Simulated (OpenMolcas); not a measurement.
# Run report: Co⁴⁺, multiconfigurational calculation

- system: Co⁴⁺, among 6 point charges of −2 e at 2.09 Å, trigonal prism (D3h), axial distortion 1.25, whose field is part of the energies.
- method: state-averaged SS-CASPT2, IPEA shift 0.25, imaginary shift 0.1 hartree, closed shells 3s 3p correlated, active space 5 electrons in the shell 3d, basis ANO-RCC-VDZP, DKH2 scalar Hamiltonian, spin-orbit coupling by RASSI with atomic mean-field integrals (OpenMolcas)

### Input file
```
&GATEWAY
Coord
1

Co 0.0 0.0 0.0
Basis=ANO-RCC-VDZP
Group=NoSym
NoMove
AngMom=0.0 0.0 0.0
AMFI
XField
6 Angstrom 0
1.834548 0.000000 1.001267 -2.000000
-0.917274 1.588765 1.001267 -2.000000
-0.917274 -1.588765 1.001267 -2.000000
1.834548 0.000000 -1.001267 -2.000000
-0.917274 1.588765 -1.001267 -2.000000
-0.917274 -1.588765 -1.001267 -2.000000
&SEWARD
&RASSCF
FileOrb=start.orb
Symmetry=1
Spin=6
nActEl=5 0 0
Inactive=9
Ras2=5
CIRoot=1 1 1
SDav=1
CIMx=300
Iter=120 100
PrWF=0.3
OrbListing=Nothing
MaxOrb=0
>>> COPY $Project.JobIph JOB001
&RASSCF
FileOrb=start.orb
Symmetry=1
Spin=4
nActEl=5 0 0
Inactive=9
Ras2=5
CIRoot=24 24 1
SDav=24
CIMx=300
Iter=120 100
PrWF=0.3
OrbListing=Nothing
MaxOrb=0
>>> COPY $Project.JobIph JOB002
&RASSCF
FileOrb=start.orb
Symmetry=1
Spin=2
nActEl=5 0 0
Inactive=9
Ras2=5
CIRoot=75 75 1
SDav=75
CIMx=300
Iter=120 100
PrWF=0.3
OrbListing=Nothing
MaxOrb=0
>>> COPY $Project.JobIph JOB003
&RASSI
NrOfJobIphs=3 1 24 75
1
1 2 3 4 5 6 7 8 9 10 11 12 13 14 15 16 17 18 19 20 21 22 23 24
1 2 3 4 5 6 7 8 9 10 11 12 13 14 15 16 17 18 19 20 21 22 23 24 25 26 27
28 29 30 31 32 33 34 35 36 37 38 39 40 41 42 43 44 45 46 47 48 49 50 51
52 53 54 55 56 57 58 59 60 61 62 63 64 65 66 67 68 69 70 71 72 73 74 75
IphNames
JOB001
JOB002
JOB003
EJob
SpinOrbit
DIPRint=1.0
SOCoupling=1000.0
Subsets=2
Property=9
'ANGMOM' 1 'ANGMOM' 2 'ANGMOM' 3 'MLTPL  1' 1 'MLTPL  1' 2 'MLTPL  1' 3
'AMFI' 1 'AMFI' 2 'AMFI' 3
SOProperty=3
'ANGMOM' 1 'ANGMOM' 2 'ANGMOM' 3
>>> COPY JOB001 $Project.JobIph
&CASPT2
Multistate=1 1
Frozen=5
IPEA=0.25
Imaginary=0.1
MaxIter=60
WThr=0.0 0.3 0.05
PrWF=0.5
NoMix
>>> COPY JOB002 $Project.JobIph
&CASPT2
Multistate=24 1 2 3 4 5 6 7 8 9 10 11 12 13 14 15 16 17 18 19 20 21 22
23 24
NoMult
Frozen=5
IPEA=0.25
Imaginary=0.1
MaxIter=60
WThr=0.0 0.3 0.05
PrWF=0.5
NoMix
>>> COPY JOB003 $Project.JobIph
&CASPT2
Multistate=75 1 2 3 4 5 6 7 8 9 10 11 12 13 14 15 16 17 18 19 20 21 22
23 24 25 26 27 28 29 30 31 32 33 34 35 36 37 38 39 40 41 42 43 44 45 46
47 48 49 50 51 52 53 54 55 56 57 58 59 60 61 62 63 64 65 66 67 68 69 70
71 72 73 74 75
NoMult
Frozen=5
IPEA=0.25
Imaginary=0.1
MaxIter=60
WThr=0.0 0.3 0.05
PrWF=0.5
NoMix
```

The file start.orb holds starting orbitals from an earlier step. A driver script formed the levels outside the program, from RASSI's spin-orbit matrix and the CASPT2 energies (for multi-state variants, the effective Hamiltonian), averaged over the components of each term or state. The log and the time are those of the CASPT2 step.

Hardware: 1 thread of Arm Neoverse V2, 24 GiB of memory available, shared host.

Run as:
```bash
OMP_NUM_THREADS=1 MOLCAS_MEM=1689 MOLCAS_PROJECT=a pymolcas a.inp > a.log  # once for each step of the input, in one work folder
```

### Output (extracts)
```
--- CASPT2 ---
Orbital specifications:
      -----------------------

      Symmetry species                           1
                                                 a
      Frozen orbitals                            5
      Inactive orbitals                          4
      Active orbitals                            5
      Secondary orbitals                        20
      Deleted orbitals                           0
      Number of basis functions                 34
Type of calculation                        SS-CASPT2
      Fock operator                              state-specific
      IPEA shift                                 0.25
      Real shift                                 0.00
      Imaginary shift                            0.10
      The input orbitals will be transformed to quasi-canonical
Reference energy:       -1400.1903517989
      E2 (Non-variational):      -0.2484107779
      Shift correction:          -0.0000461380
      E2 (Variational):          -0.2484569159
      Total energy:           -1400.4388087148
      Residual norm:              0.0000001941
      Reference weight:           0.96891
      Contributions to the CASPT2 correlation energy
      Active & Virtual Only:         -0.0452025302
      One Inactive Excited:          -0.1311993334
      Two Inactive Excited:          -0.0720089143
::    CASPT2 Root  1     Total energy:  -1400.43880871
--- CASPT2 ---
Orbital specifications:
      -----------------------

      Symmetry species                           1
                                                 a
      Frozen orbitals                            5
      Inactive orbitals                          4
      Active orbitals                            5
      Secondary orbitals                        20
      Deleted orbitals                           0
      Number of basis functions                 34
Type of calculation                        SS-CASPT2
      Fock operator                              state-specific
      IPEA shift                                 0.25
      Real shift                                 0.00
      Imaginary shift                            0.10
      The input orbitals will be transformed to quasi-canonical
Reference energy:       -1399.9990877665
      E2 (Non-variational):      -0.2587466648
      Shift correction:          -0.0000522809
      E2 (Variational):          -0.2587989457
      Total energy:           -1400.2578867122
      Residual norm:              0.0000004436
      Reference weight:           0.96687
      Contributions to the CASPT2 correlation energy
      Active & Virtual Only:         -0.0478449558
      One Inactive Excited:          -0.1401571943
      Two Inactive Excited:          -0.0707445147
Reference energy:       -1399.9990877664
      E2 (Non-variational):      -0.2587093920
      Shift correction:          -0.0000521654
      E2 (Variational):          -0.2587615574
      Total energy:           -1400.2578493238
      Residual norm:              0.0000004514
      Reference weight:           0.96689
      Contributions to the CASPT2 correlation energy
      Active & Virtual Only:         -0.0478207997
      One Inactive Excited:          -0.1401369312
      Two Inactive Excited:          -0.0707516611
::    CASPT2 Root  1     Total energy:  -1400.25788671
::    CASPT2 Root  2     Total energy:  -1400.25784932
::    CASPT2 Root  3     Total energy:  -1400.25786343
::    CASPT2 Root  4     Total energy:  -1400.25786342
::    CASPT2 Root  5     Total energy:  -1400.25682754
::    CASPT2 Root  6     Total energy:  -1400.25693413
::    CASPT2 Root  7     Total energy:  -1400.25690253
::    CASPT2 Root  8     Total energy:  -1400.25600156
::    CASPT2 Root  9     Total energy:  -1400.25599047
::    CASPT2 Root 10     Total energy:  -1400.24160723
::    CASPT2 Root 11     Total energy:  -1400.24160726
::    CASPT2 Root 12     Total energy:  -1400.23895629
::    CASPT2 Root 13     Total energy:  -1400.22356003
::    CASPT2 Root 14     Total energy:  -1400.22351092
::    CASPT2 Root 15     Total energy:  -1400.21880916
::    CASPT2 Root 16     Total energy:  -1400.21625701
::    CASPT2 Root 17     Total energy:  -1400.21625704
::    CASPT2 Root 18     Total energy:  -1400.14099187
::    CASPT2 Root 19     Total energy:  -1400.14027362
::    CASPT2 Root 20     Total energy:  -1400.14027365
::    CASPT2 Root 21     Total energy:  -1400.13955425
::    CASPT2 Root 22     Total energy:  -1400.13953037
::    CASPT2 Root 23     Total energy:  -1400.13741531
::    CASPT2 Root 24     Total energy:  -1400.13748768
--- CASPT2 ---
Orbital specifications:
      -----------------------

      Symmetry species                           1
                                                 a
      Frozen orbitals                            5
      Inactive orbitals                          4
      Active orbitals                            5
      Secondary orbitals                        20
      Deleted orbitals                           0
      Number of basis functions                 34
Type of calculation                        SS-CASPT2
      Fock operator                              state-specific
      IPEA shift                                 0.25
      Real shift                                 0.00
      Imaginary shift                            0.10
      The input orbitals will be transformed to quasi-canonical
Reference energy:       -1399.9170533664
      E2 (Non-variational):      -0.2567575937
      Shift correction:          -0.0000507852
      E2 (Variational):          -0.2568083789
      Total energy:           -1400.1738617452
      Residual norm:              0.0000002253
      Reference weight:           0.96739
      Contributions to the CASPT2 correlation energy
      Active & Virtual Only:         -0.0449798453
      One Inactive Excited:          -0.1483291165
      Two Inactive Excited:          -0.0634486319
Reference energy:       -1399.9170533664
      E2 (Non-variational):      -0.2567575691
      Shift correction:          -0.0000507851
      E2 (Variational):          -0.2568083542
      Total energy:           -1400.1738617206
      Residual norm:              0.0000002253
      Reference weight:           0.96739
      Contributions to the CASPT2 correlation energy
      Active & Virtual Only:         -0.0449798195
      One Inactive Excited:          -0.1483291177
      Two Inactive Excited:          -0.0634486319
::    CASPT2 Root  1     Total energy:  -1400.17386175
::    CASPT2 Root  2     Total energy:  -1400.17386172
::    CASPT2 Root  3     Total energy:  -1400.17294418
::    CASPT2 Root  4     Total energy:  -1400.17335285
::    CASPT2 Root  5     Total energy:  -1400.17304892
::    CASPT2 Root  6     Total energy:  -1400.17305371
::    CASPT2 Root  7     Total energy:  -1400.17317261
::    CASPT2 Root  8     Total energy:  -1400.17315115
::    CASPT2 Root  9     Total energy:  -1400.17277496
::    CASPT2 Root 10     Total energy:  -1400.17264146
::    CASPT2 Root 11     Total energy:  -1400.17276543
::    CASPT2 Root 12     Total energy:  -1400.17338468
::    CASPT2 Root 13     Total energy:  -1400.17338476
::    CASPT2 Root 14     Total energy:  -1400.15784854
::    CASPT2 Root 15     Total energy:  -1400.15784851
::    CASPT2 Root 16     Total energy:  -1400.15683892
::    CASPT2 Root 17     Total energy:  -1400.15674747
::    CASPT2 Root 18     Total energy:  -1400.15821382
::    CASPT2 Root 19     Total energy:  -1400.14881891
::    CASPT2 Root 20     Total energy:  -1400.15157700
::    CASPT2 Root 21     Total energy:  -1400.15156115
::    CASPT2 Root 22     Total energy:  -1400.14765552
::    CASPT2 Root 23     Total energy:  -1400.14766558
::    CASPT2 Root 24     Total energy:  -1400.14452497
::    CASPT2 Root 25     Total energy:  -1400.14452495
::    CASPT2 Root 26     Total energy:  -1400.12817303
::    CASPT2 Root 27     Total energy:  -1400.12817200
::    CASPT2 Root 28     Total energy:  -1400.12681843
::    CASPT2 Root 29     Total energy:  -1400.12681266
::    CASPT2 Root 30     Total energy:  -1400.12390440
```

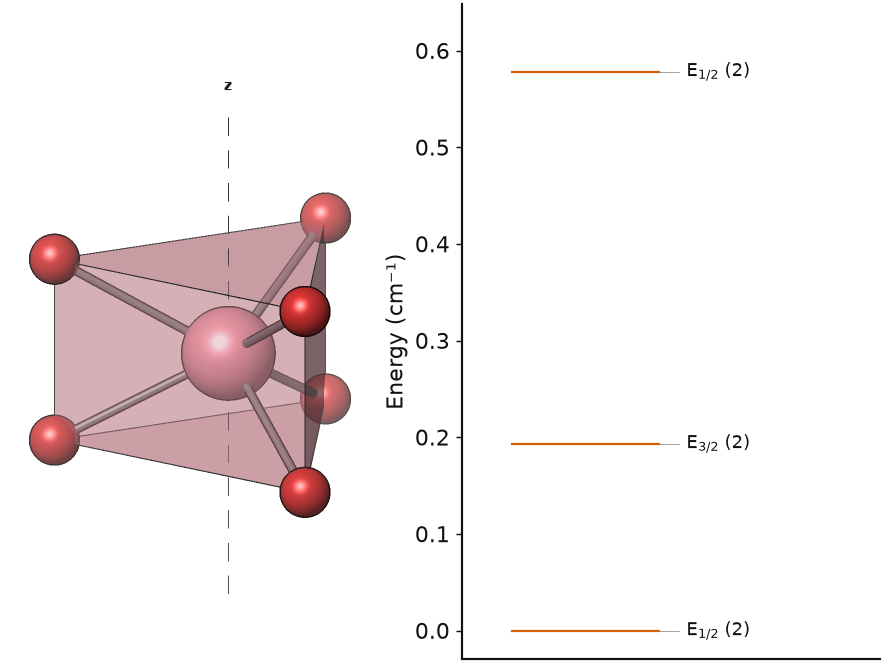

**Figure 1.** Co⁴⁺ (3d⁵) among 6 point charges of −2 e at 2.09 Å, arranged as: trigonal prism (D3h), axial distortion 1.25, with its levels. Labels give the representation in O, Td, D4 or D3 as the site allows (double group for half-integer spin) where it could be assigned and, in brackets, the degeneracy; spin-free states, where drawn, share the zero of the spin-orbit levels. The ground level is E₁/₂, a Kramers doublet, 100 % from states of spin multiplicity 6. Its principal g values are 2.00, 6.01 and 6.01, easy-plane. The next level lies at 0.19 cm⁻¹ (E₃/₂).

### Results in brief

| quantity | value |
| --- | --- |
| outcome | converged |
| energy of the lowest spin-free term | −1400.43881 hartree |
| energy of the lowest spin-orbit level | −1400.43907 hartree |
| CASPT2 correlation energy | −0.2485 hartree |
| largest spread among components of a term | 89.7 cm⁻¹ |
| lowest reference weight | 0.959 |
| wall time | 7.2 s |

### Notes

The components of ²E, which symmetry makes degenerate, are split by 90 cm⁻¹ in CASPT2. This is an artefact; the levels of such states rest on averages and are uncertain by about as much. Limits: point charges lack covalency, field too small at true ligand charges; small active space favours high spin, ground spin may be wrong.
